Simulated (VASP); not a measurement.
# GdSi2Rh2: structure and properties in VASP, part 2 of 2

Aim: relax GdSi2Rh2 with LDA + U, compute its properties on that cell and hold them against experiment. The start is a computed cell from the Materials Project.

VASP 6.6.1; LDA, DFT+U (Gd f 7 eV, Rh d 4 eV), spin-polarised from a ferromagnetic start; plane waves and PAW (Gd, Si, Rh_pv).

Still holding for the runs below: The cell holds one magnetic atom, so no antiferromagnetic order fits into it. Experiment finds antiferromagnetic order in this phase (below 107 K, arxiv:1612.00781), so this ferromagnetic run describes another state. A U on the itinerant d states of such a compound is hard to justify; it moves the bands at the Fermi level and favours large moments.

So far, moment of the cell, from the last line of the log (μB): step 3 (relaxing cell and atoms (LDA + U)) 7.24; step 7 (density of states (LDA + U)) 7.22. The relaxed cell has a = 3.984, c = 9.850 Å (conventional setting).

## 9. Field gradients at the nuclei (LDA + U) (continued)

Electric field gradients, by row:

```csv
atom,Vxx (V/Å²),Vyy (V/Å²),Vzz (V/Å²),asymmetry
Gd1,36.88,36.88,-73.75,0
Si2,-5.153,-5.153,10.31,0
Si3,-5.153,-5.153,10.31,0
Rh4,4.033,4.029,-8.061,0.001
Rh5,4.033,4.029,-8.061,0.001
```

The largest gradient, -73.75 V/Å², sits on Gd1; times the quadrupole moment of a nucleus that has one, it gives the coupling that NMR and NQR see.

## 10. Independent-particle dielectric function (LDA + U)

LOPTICS sums transitions from filled to empty bands. The mesh is finer than in the run before. NBANDS is raised for it.

INCAR

```
SYSTEM = GdSi2Rh2
PREC = Accurate
ENCUT = 450
EDIFF = 1E-06
NELM = 150
ISMEAR = 1
SIGMA = 0.2
LREAL = .FALSE.
ALGO = Normal
GGA = CA
NBANDS = 68
ISPIN = 2
MAGMOM = 6.936 -0.004 -0.004 0.01 0.01
LDAU = .TRUE.
LDAUTYPE = 2
LDAUL = 3 -1 2
LDAUU = 7 0 4
LDAUJ = 0 0 0
LDAUPRINT = 1
LASPH = .TRUE.
LMAXMIX = 6
AMIX = 0.2
BMIX = 1E-04
AMIX_MAG = 0.8
BMIX_MAG = 1E-04
LORBIT = 11
LWAVE = .FALSE.
LCHARG = .FALSE.
KPAR = 4
LOPTICS = .TRUE.
NEDOS = 1500
CSHIFT = 0.1
```

POSCAR

```
GdSi2Rh2
1.0
   -1.9920775100      1.9920775100      4.9248211140
    1.9920775100     -1.9920775100      4.9248211140
    1.9920775100      1.9920775100     -4.9248211140
Gd Si Rh
1 2 2
Direct
    0.0000000000      0.0000000000      0.0000000000
    0.6239707304      0.6239707304      0.0000000000
    0.3760292696      0.3760292696      0.0000000000
    0.7500000000      0.2500000000      0.5000000000
    0.2500000000      0.7500000000      0.5000000000
```

KPOINTS

```
Automatic mesh
0
Gamma
10 10 10
0 0 0
```

The projector-augmented-wave data sets are Gd, Si and Rh_pv (PBE family, release 64).

On the command line:

```sh
> mpirun -np 4 vasp_std
```

Wall time 7.6 min (4 MPI ranks of Intel Xeon Platinum 8259CL at 2.50GHz (Skylake/Cascade Lake), shared host); peak memory 6.2 GiB; 30 min of CPU time.

These are independent-particle spectra without excitons or local fields, and fine structure depends on the mesh and on CSHIFT. The intraband (Drude) part is not in this spectrum.

This step gave:

```
SCF cycles                                        : 19
bands                                             : 68
irreducible k-points                              : 102
free energy (TOTEN)                               : -38.87 eV
energy at zero smearing                           : -38.87 eV
Fermi energy                                      : 8.873 eV
pressure                                          : -0.02949 GPa
moment of the cell, from the last line of the log : 7.216 μB
```

The imaginary dielectric function has structure finer than the step of the table below, so its rows give means over 1 eV, whole bins alone (the curve runs from 0 to 25.0 eV). Peaks (eV: height): xx 0.5: 29.6; zz 0.7: 53.2.

Table of imaginary dielectric function by photon energy; means over each step:

```csv
photon energy (eV),xx,zz
1,27.3,36.7
2,19.3,10.5
3,11.9,5.57
4,8.82,7.68
5,7.84,8.74
6,7.64,9.14
7,6.57,7.81
8,6.26,6.08
9,5.74,4.69
10,4.42,3.82
11,3.16,2.94
12,2.28,2.26
13,1.87,1.75
14,1.63,1.20
15,1.52,1.05
16,1.24,1.06
17,1.05,0.837
18,0.897,0.907
19,0.817,0.951
20,0.821,0.854
21,0.757,0.872
22,0.710,0.817
23,0.875,1.02
24,0.966,1.06
```

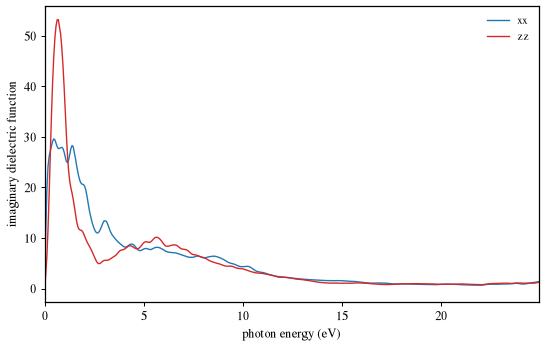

Imaginary dielectric function, plotted against photon energy.

Table of real dielectric function by photon energy:

```csv
photon energy (eV),xx,zz
0,73.1,64.8
2,3.63,0.491
4,1.98,6.07
6,0.839,1.04
8,0.0245,-1.19
10,-1.47,-1.50
12,-1.35,-1.16
14,-0.671,-0.736
16,-0.505,-0.113
18,-0.0689,0.309
20,0.273,0.344
22,0.477,0.559
24,0.458,0.484
```

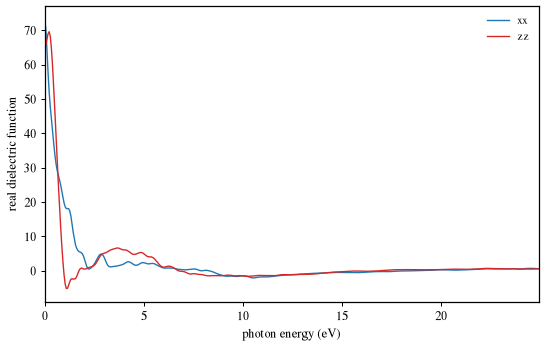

Real dielectric function against photon energy.

## 11. Summary of results

| Quantity | Value |
| --- | --- |
| relaxed volume | 15.63 Å³/atom |
| relaxed conventional cell a, b, c | 3.984, 3.984, 9.850 Å |
| space group after relaxing, within 0.02 Å | I4/mmm (No. 139) |
| moment of the cell (10×10×10 mesh) | 7.22 μB |
| largest site moment (10×10×10 mesh) | 6.93 μB on Gd1 |
| band gap | none, a metal |
| DOS at the Fermi level | 1.77 states/eV/cell |
| highest zone-centre mode | 444 cm⁻¹ |
| largest field gradient Vzz | -73.75 V/Å² on Gd1 |

With LDA + U, GdSi2Rh2 relaxes to 15.63 Å³/atom in space group I4/mmm, comes out as a metal and keeps moments of up to 6.93 μB (10×10×10 mesh). Band structure (LDA + U), spin up: Of the bands kept, 3 cross the Fermi level on this path. Band structure (LDA + U), spin down: Of the bands kept, 2 cross the Fermi level on this path. Vibrations at Γ (LDA + U): The highest mode in this list at Γ, 443.9 cm⁻¹, is mostly motion of Si (100 % of the kinetic energy). Spin-orbit coupling is left out, and with elements this heavy it would split and shift bands near the Fermi level. Only the typed magnetic starts were tried, so the magnetic ground state may differ and with it the other results. Only ferromagnetic starts were used, while the crystal orders antiferromagnetically, so what depends on the order belongs to another state. Modes at Γ alone can't show that the crystal is stable at other wave vectors. In such a metal, moments, volume and the states at the Fermi level hinge on the chosen U. No search among competing phases was made, and a listed structure need not be the one stable at ambient conditions. All values are for a static lattice at zero temperature.

Computed beside measured:

| quantity | measured | LDA, DFT+U |
| --- | --- | --- |
| lattice constant a (Å) | 4.042 | 3.984 (-1.4 %) |
| lattice constant c (Å) | 9.986 | 9.850 (-1.4 %) |

Measured values from arxiv:1612.00781 (2016).

How well it matches: The lattice constant a is off by -1.4 %. The lattice constant c is off by -1.4 %. The runs are ferromagnetic and the sample is antiferromagnetic, so the match is not graded. For lattice constants the calculation has a static lattice, without zero-point motion or thermal expansion.

[Lines on the potential files, build, host, timing and source positions are cut from VASP's logs without a mark.]

[Logs are printed without paths, hosts, clocks, repeated set-up lines and the standing remarks that a program may print on its own settings, such as how far it seeks lower states.]

[Hosts, paths, dates, database ids (printed as entryN), source tags and the programs' standing remarks are cut or masked in the printed files.]

[A measured line is paired with the nearest computed mode of its activity, which favours agreement.]

[In band tables of VASP the shares of atoms and orbitals are scaled to a sum of 1 inside the atoms' spheres.]
